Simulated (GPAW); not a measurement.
# Dielectric function and optical constants of HfC

Aim: the dielectric function of HfC, and the optical constants that follow from it. The cell comes from an older database entry, whose edges can differ from later determinations, mostly by under a per cent.

Program: GPAW 26.7.0. Level of theory: DFT, LDA, plane-wave PAW (GPAW data sets), scalar-relativistic, RPA, optical limit. Results are calculated unless marked as measured.

The database entry behind the starting cell differs from later determinations by our own check (about 0.2 % long), so it need not match the best structure at ambient conditions.

## (1) The structure

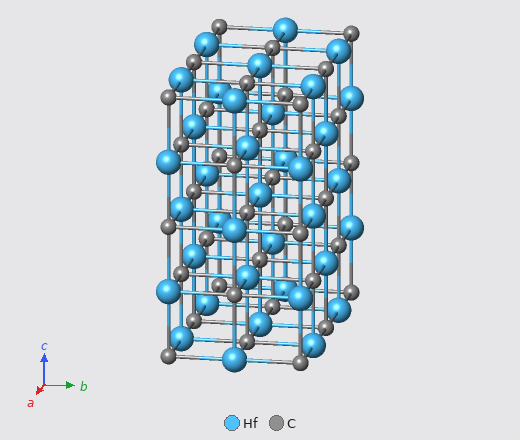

The cell as given, slightly off an axis (hafnium blue, carbon grey). 2×1×2 cells are drawn. This picture shows the conventional cell, with its axes. Some periodic images of atoms are drawn too.

As a file:

```
Hf C
1.0
     0.00000    2.32500    2.32500
     2.32500    0.00000    2.32500
     2.32500    2.32500    0.00000
Hf C
1 1
Direct
  0.50000 0.50000 0.50000
  0.00000 0.00000 0.00000
```

## (2) Bands for the response

The response needs many more empty bands than the density does.

This step: DFT, LDA, plane-wave PAW (GPAW data sets), scalar-relativistic, bands at fixed density (GPAW 26.7.0).

The input, nscf.py:

```python
from ase.dft.bandgap import bandgap
from gpaw import GPAW, FermiDirac

calc = GPAW('gs.gpw').fixed_density(kpts={'size': (13, 13, 13), 'gamma': True}, nbands=29, convergence={'bands': 23},
                                    occupations=FermiDirac(0.05), txt='nscf.txt')
print('gap (eV)', bandgap(calc, output=None)[0])
print('direct gap (eV)', bandgap(calc, direct=True, output=None)[0])
print('top band over the Fermi level (eV)', min(calc.get_eigenvalues(kpt=k)[22] for k in range(len(calc.get_ibz_k_points()))) - calc.get_fermi_level())
calc.write('full.gpw', mode='all')
```

Started as:

```console
$ OMP_NUM_THREADS=1 python nscf.py
```

Numbers of over 12 decimals in the logs are rounded to 6 here.

The log of the run:

```text
Diagonalizing LCAO Hamiltonian
Converting LCAO to pw mode
convergence criteria:
- Maximum integral of absolute [eigenst]ate change: 4e-08 eV^2 / valence electron
maximum number of iterations: 150

SCF iterations
|iter     |      energy | eigst |  dens |
|iter:   1||             | +2.80 |       |
|iter:   2||             | +0.68 |       |
|iter:   3||             | -1.26 |       |
|iter:   4||             | -3.21 |       |
|iter:   5||             | -5.04 |       |
|iter:   6||             | -6.94 |       |
|iter:   7||             | -7.83c|       |
SCF steps: 7
  __  _  _
 | _ |_)|_||  |
 |__||  | ||/\| - 26.7.0

Versions:
  Python: 3.12.14
  ASE:    3.29.0
  Numpy:  2.5.5
  Scipy:  1.18.1
  Libxc:  7.0.0

Input parameters:
  mode=PW(ecut=500.0),
  convergence={'bands': 23},
  gpts=array([18, 18, 18]),
  kpts=MonkhorstPack(size=(13, 13, 13), gamma=True),
  maxiter=150,
  nbands=29,
  occupations=Occupations(name='fermi-dirac', width=0.05, fixmagmom=False),
  parallel={},
  xc=XC(name='LDA')

--- standard output ---
gap (eV) 0.0
direct gap (eV) 0.0
top band over the Fermi level (eV) 28.317852
```

It took 28 s on 1 thread of Arm Neoverse V1, shared host; peak memory 0.18 GiB.

## (3) Dielectric function, RPA

Local fields let the induced charge screen the field inside the cell, which as a rule lowers ε, most along directions where the density is uneven.

This step: DFT, LDA, plane-wave PAW (GPAW data sets), scalar-relativistic, RPA, optical limit (GPAW 26.7.0).

The input, df.py:

```python
from gpaw.response.df import DielectricFunction

df = DielectricFunction('full.gpw', frequencies={'type': 'nonlinear', 'domega0': 0.03, 'omega2': 8},
                        ecut=50,
                        eta=0.15,
                        nbands=23,
                        rate=0.05,
                        txt='df.txt')
for direction in ['x']:
    df.get_dielectric_function(xc='RPA', direction=direction, filename=f'df_{direction}.csv')
```

Started as:

```console
$ OMP_NUM_THREADS=1 python df.py
```

The log of the run:

```text
Using integrator: PointIntegrator
NonLinearFrequencyDescriptor(from 0.000 to 93.938 eV, 535 points)
Nonperiodic BCs:  [False False False]
Using integrator: PointIntegrator
NonLinearFrequencyDescriptor(from 0.000 to 93.938 eV, 535 points)
Nonperiodic BCs:  [False False False]
Using integrator: PointIntegrator

Calculating chi0 body with:
    Ground state adapter containing:
    Number of spins: 1
    Number of kpoints: 2197
    Number of irreducible kpoints: 84
    Number of completely occupied states: 5
    Number of partially occupied states: 9

    Linear response parametrization:
    q_c: [0.0, 0.0, 0.0]
    Number of frequency points: 535
    Planewave cutoff: 50.0
    Number of bands: 23
    Number of planewaves: 15
    Broadening (eta): 0.15

Integrating chi0 body.

Symmetries of q_c:
    Direct symmetries (Uq -> q): 48
    Indirect symmetries (TUq -> q): 0
In total 48 allowed symmetries.

84 groups of equivalent kpoints. 96.176604% reduction.

Integral kind: spectral function

Calculating chi0 optical extensions with:
    Ground state adapter containing:
    Number of spins: 1
    Number of kpoints: 2197
    Number of irreducible kpoints: 84
    Number of completely occupied states: 5
    Number of partially occupied states: 9

    Linear response parametrization:
    Number of frequency points: 535
    Planewave cutoff: 50.0
    Number of bands: 23
    Number of planewaves: 15
    Broadening (eta): 0.15
Integrating chi0 head and wings.

Symmetries of q_c:
    Direct symmetries (Uq -> q): 48
    Indirect symmetries (TUq -> q): 0
In total 48 allowed symmetries.

84 groups of equivalent kpoints. 96.176604% reduction.

Integral kind: spectral function wings

Calculating drude chi0 with:
    Number of frequency points:535
    Plasma frequency decay rate: 0.05 eV

    Ground state adapter containing:
    Number of spins: 1
    Number of kpoints: 2197
    Number of irreducible kpoints: 84
    Number of completely occupied states: 5
    Number of partially occupied states: 9

Symmetries of q_c:
    Direct symmetries (Uq -> q): 48
    Indirect symmetries (TUq -> q): 0
In total 48 allowed symmetries.

84 groups of equivalent kpoints. 96.176604% reduction.

Integral kind: intraband
Plasma frequency:
[[2.2-0.j 0. +0.j 0. -0.j]
 [0. +0.j 2.2-0.j 0. +0.j]
 [0. +0.j 0. -0.j 2.2-0.j]]
```

Wall time 8.7 s (1 thread); peak memory 0.22 GiB.

The Im ε, E ∥ x has structure finer than the step of the table below, so its rows give means over 1 eV, whole bins alone (the curve runs from 0.305 to 14.0 eV). Peaks (eV: height): 0.4: 73.5.

Sum at mesh points, not converged in k. Im ε, E ∥ x against photon energy; means over each step:

| photon energy (eV) | Im ε, E ∥ x |
| --- | --- |
| 1 | 28.1 |
| 2 | 12.7 |
| 3 | 10.0 |
| 4 | 7.86 |
| 5 | 7.45 |
| 6 | 7.20 |
| 7 | 7.04 |
| 8 | 5.91 |
| 9 | 6.02 |
| 10 | 4.96 |
| 11 | 4.81 |
| 12 | 2.87 |
| 13 | 1.62 |

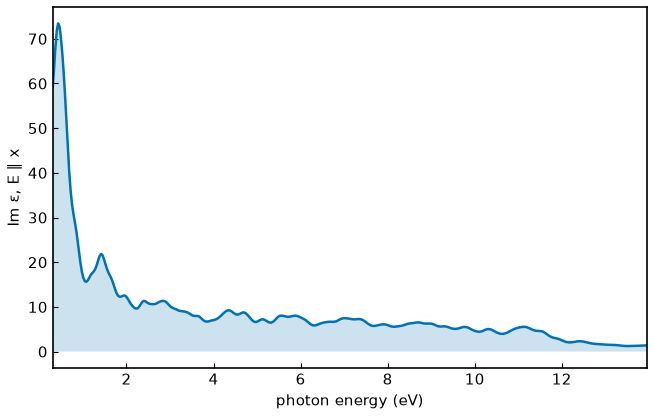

Im ε, E ∥ x against photon energy.

Values under 1 per cm are given as 1; sum at mesh points, not converged in k. Absorption coefficient, E ∥ x against photon energy:

| photon energy (eV) | absorption coefficient, E ∥ x (1/cm) |
| --- | --- |
| 1.01 | 2.9e5 |
| 1.99 | 4.5e5 |
| 3.02 | 6.0e5 |
| 3.98 | 5.7e5 |
| 4.98 | 7.7e5 |
| 6.02 | 1.1e6 |
| 6.99 | 1.2e6 |
| 8.03 | 1.4e6 |
| 9.02 | 1.7e6 |
| 10.03 | 1.8e6 |
| 11.03 | 2.0e6 |
| 12.02 | 2.2e6 |
| 13.00 | 1.9e6 |

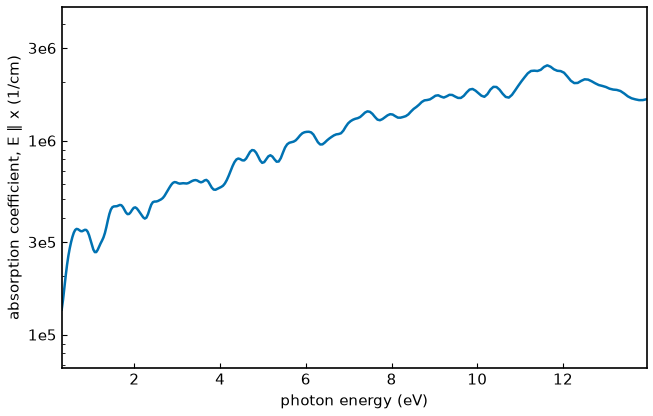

Absorption coefficient, E ∥ x, plotted against photon energy.

The Im ε, E ∥ x has structure finer than the step of the table below, so its rows give means over 1 eV, whole bins alone (the curve runs from 0.305 to 14.0 eV). Peaks (eV: height): without local fields 0.4: 73.8; with local fields 0.4: 73.5.

Sum at mesh points, not converged in k. Table of Im ε, E ∥ x by photon energy; means over each step:

| photon energy (eV) | without local fields | with local fields |
| --- | --- | --- |
| 1 | 28.3 | 28.1 |
| 2 | 12.7 | 12.7 |
| 3 | 10.0 | 10.0 |
| 4 | 7.90 | 7.86 |
| 5 | 7.50 | 7.45 |
| 6 | 7.22 | 7.20 |
| 7 | 7.04 | 7.04 |
| 8 | 5.86 | 5.91 |
| 9 | 5.89 | 6.02 |
| 10 | 4.85 | 4.96 |
| 11 | 4.84 | 4.81 |
| 12 | 2.98 | 2.87 |
| 13 | 1.73 | 1.62 |

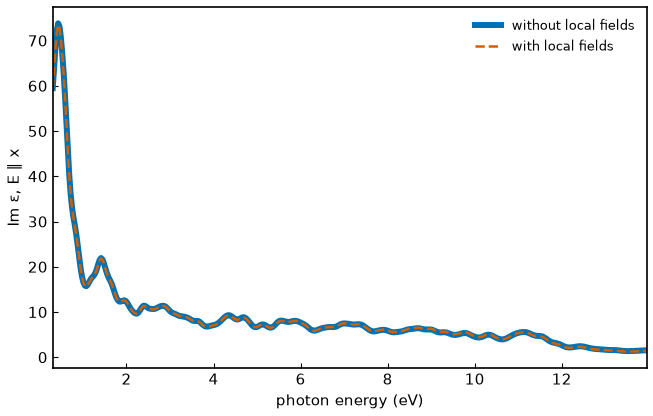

Im ε, E ∥ x, plotted against photon energy.

The loss function −Im 1/ε at q → 0, E ∥ x has structure finer than the step of the table below, so its rows give means over 1 eV, whole bins alone (the curve runs from 0.305 to 14.0 eV). Peaks (eV: height): 10.7: 0.242.

Sum at mesh points, not converged in k. Loss function −Im 1/ε at q → 0, E ∥ x against energy loss; means over each step:

| energy loss (eV) | loss function −Im 1/ε at q → 0, E ∥ x |
| --- | --- |
| 1 | 0.0400 |
| 2 | 0.0748 |
| 3 | 0.0910 |
| 4 | 0.105 |
| 5 | 0.120 |
| 6 | 0.132 |
| 7 | 0.136 |
| 8 | 0.168 |
| 9 | 0.165 |
| 10 | 0.193 |
| 11 | 0.192 |
| 12 | 0.188 |
| 13 | 0.287 |

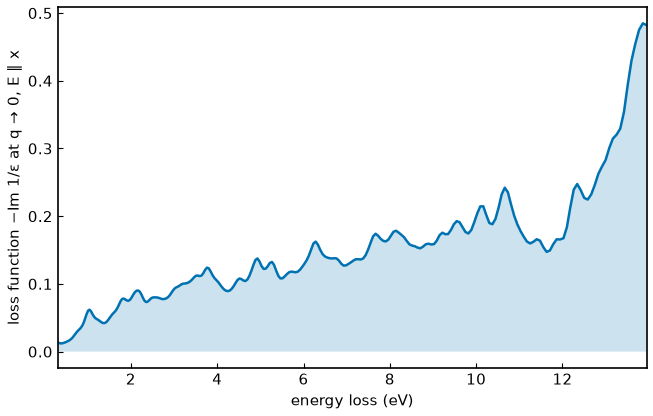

Loss function −Im 1/ε at q → 0, E ∥ x, plotted against energy loss.

The reflectivity at normal incidence, E ∥ x has structure finer than the step of the table below, so its rows give means over 1 eV, whole bins alone (the curve runs from 0.305 to 14.0 eV). Peaks (eV: height): 0.6: 70.4, 1.5: 52.2, 7.4: 36.4, 9.9: 38.8, 10.4: 38.8, 12.0: 56.8, 12.7: 52.9.

Sum at mesh points, not converged in k. Reflectivity at normal incidence, E ∥ x against photon energy; means over each step:

| photon energy (eV) | reflectivity at normal incidence, E ∥ x (%) |
| --- | --- |
| 1 | 56.4 |
| 2 | 42.2 |
| 3 | 37.4 |
| 4 | 32.3 |
| 5 | 32.1 |
| 6 | 32.6 |
| 7 | 33.0 |
| 8 | 31.9 |
| 9 | 35.6 |
| 10 | 36.3 |
| 11 | 38.2 |
| 12 | 52.3 |
| 13 | 50.4 |

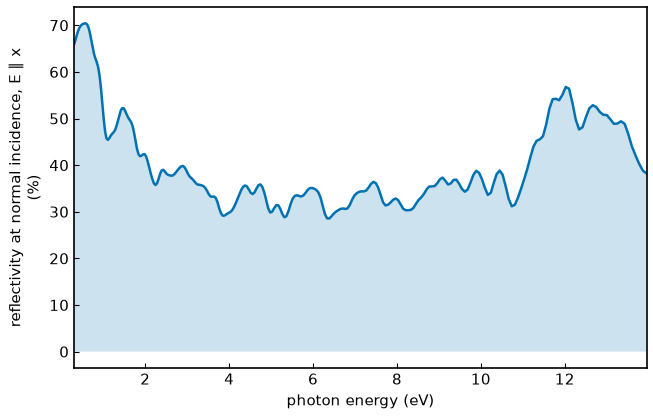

Reflectivity at normal incidence, E ∥ x against photon energy.

At chosen wavelengths:

| wavelength (nm) | n | k | R (%) | 1/α |
| --- | --- | --- | --- | --- |
| 1064 | 3.56 | 2.373 | 46.1 | 36 nm |
| 800 | 3.18 | 2.917 | 51.0 | 22 nm |
| 405 | 2.53 | 1.935 | 37.5 | 17 nm |
| 365 | 2.42 | 1.814 | 35.4 | 16 nm |
| 308 | 2.52 | 1.414 | 29.9 | 17 nm |
| 248 | 2.20 | 1.521 | 29.9 | 13 nm |
| 193 | 2.07 | 1.490 | 28.9 | 10 nm |

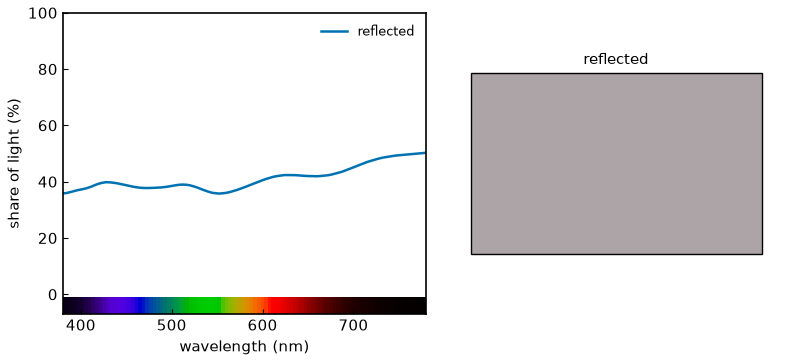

Light reflected across the visible range, with the colour that it makes of daylight (sRGB).

In reflection the computed colour is grey: x = 0.318, y = 0.325, luminous reflectivity 38 %.

## (4) What came out

In words: At this level (LDA, RPA) HfC is a metal. The mesh is too coarse to trust the carriers' weight, the reflectivity or the colour to better than tens of per cent. In reflection the computed colour is grey: x = 0.318, y = 0.325, luminous reflectivity 38 %. The carriers' damping of 0.05 eV is typed, not computed; it shapes the response at the lowest energies. Spin-orbit coupling is left out although heavy atoms are present. In this version of GPAW the matrix elements of the optical limit are incomplete, which can lower ε − 1 by up to a tenth where first-row anions or d states rule, and shift it by more in d metals. GPAW's carrier term has the form −ωp²/(ω + i·rate)², which damps like twice the rate and fails at low energy, so the curves leave the lowest energies out. The sum runs over mesh points 0.18 Å⁻¹ apart with no interpolation, so peaks are partly noise of the mesh, and the Drude plasma energy, a sum over the Fermi surface, isn't converged.

[Machine, clock and banner lines and Python warnings are left out of the logs.]

[Logs are printed without paths, hosts, clocks, repeated set-up lines and the standing remarks that a program may print on its own settings, such as how far it seeks lower states.]

[Hosts, paths, dates, database ids (printed as entryN), source tags and the programs' standing remarks are cut or masked in the printed files.]
